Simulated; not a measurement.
**B3Sb2P: from a guess to a relaxed structure**

Aim: relax a trial structure of B3Sb2P and see where it ends.

Program: an electronic-structure code. Level of theory: DFT PBE, scalar-relativistic, plane waves, PAW. These are calculated values, not measurements.

### Step 1. The system as given

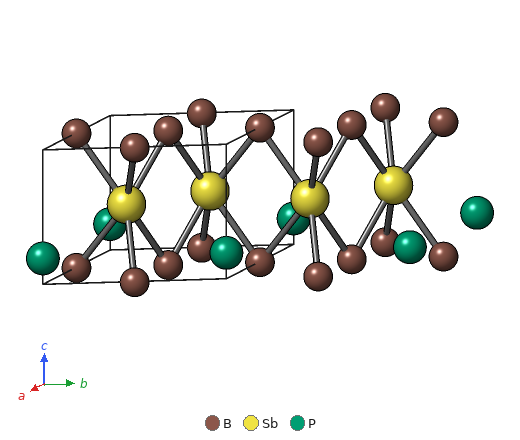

Start, viewed slightly off an axis; boron brown, antimony yellow, phosphorus teal. 1×2×1 cells are drawn. Atoms on the faces are drawn again on the opposite ones.

Structure file:

```xyz
6
Lattice="5.4738 0.0000 0.0000 -2.7369 4.7405 0.0000 0.0000 0.0000 4.0429" Properties=species:S:1:pos:R:3 pbc="T T T"
B    -1.3685    2.3702    4.0227
B     2.7369    0.0000    4.0227
B     1.3685    2.3702    4.0227
Sb    2.7369    1.5802    2.0059
Sb    0.0000    3.1603    2.0059
P     0.0000    0.0000    0.7788
```

Recipe of the guess: species swapped into a database cell of NaSn2Pd3 (P6mm, No. 183), with P on the Na sites, Sb on the Sn sites and B on the Pd sites. Its size is a rough estimate.

### Step 2. Probe: one point on a coarse mesh

Contents of input.yaml:

```yaml
crystal:
  lattice:
    - [5.47381329, 0.0, 0.0]
    - [-2.73690664, 4.74046136, 0.0]
    - [0.0, 0.0, 4.04285783]
  atoms:
    - { symbol: B, position: [0.0, 0.5, 0.99502307] }
    - { symbol: B, position: [0.5, 0.0, 0.99502307] }
    - { symbol: B, position: [0.5, 0.5, 0.99502307] }
    - { symbol: Sb, position: [0.66666667, 0.33333333, 0.49614772] }
    - { symbol: Sb, position: [0.33333333, 0.66666667, 0.49614772] }
    - { symbol: P, position: [0.0, 0.0, 0.19263026] }
basis:
  ecutwfc: 420
kpoints:
  mp_grid: { grid: [6, 6, 4] }
hamiltonian:
  xc: pbe
scf:
  occupations: { method: gaussian, width: 0.1 }
  lower_state_search: "off"
output:
  forces: true
  stress: true
  eigenvalues: true
```

Started as:

```
$ dft run input.yaml --threads 1 --pin off --max-ram 2560MiB --backend cpu --events-out ev --progress --plain --runs-dir out
```

What it wrote, shortened:

```text
Warning: RAYON_NUM_THREADS=1 ignored (pool sized by the plan → 1); use --threads N
[...]
Pseudopotentials: kind: paw
Pseudopotential: B, paw, valence charge 3, recommended cutoff 420 eV (normal), B.paw
Pseudopotential: Sb, paw, valence charge 15, recommended cutoff 420 eV (normal), Sb.paw
Pseudopotential: P, paw, valence charge 5, recommended cutoff 420 eV (normal), P.paw
Functional definition: PBE
[...]
Crystal: 6 atoms, lattice volume = 104.906 Å³
Basis set: ecut = 420 eV, 2095 PW (Γ), exchange–correlation on 80×80×60 points (8 copies of the dense FFT grid, shifted against one another)
Bands: 28, of which v1, the nominal top of the filled ones, is band 22 counted from 1 (21 counted from 0)
Symmetry: 12 space group operations
[...]
Free energy (F): -14182.262168 eV
[...]
E sigma→0 (E₀):  -14182.252184 eV
Entropy (-TS):   -0.019968 eV (-3.328 meV/atom)
Fermi energy:    9.044164 eV
[...]
--- Forces (eV/Å), atoms counted from 1 ---
  atom   1  B      0.00000000     0.00000000     0.32207450
  atom   2  B      0.00000000     0.00000000     0.32207450
  atom   3  B      0.00000000     0.00000000     0.32207450
  atom   4  Sb     0.00000000    -0.00000000    -0.03178628
  atom   5  Sb    -0.00000000     0.00000000    -0.03178628
  atom   6  P      0.00000000     0.00000000    -0.90258251
[...]
--- Stress (GPa, compression-positive) ---
       -3.764896      -0.000000       0.000000
       -0.000000      -3.764896       0.000000
        0.000000       0.000000      -7.847457
  P = ⅓ Tr σ = -5.1257 GPa (-51.257 kbar)
--- Band table (eV; the first three rows and the last of 21) ---
[... band rows left out ...]
[...]
```

It took 11 s on 1 thread of Intel Xeon at 2.50GHz (Skylake/Cascade Lake), shared host; peak memory 0.37 GiB.

Read-out: pressure -5.1 GPa, largest force 0.90 eV/Å, gap on this mesh none (metal). A cheap, loose relaxation comes first.

(Part 1 of 3 ends here.)
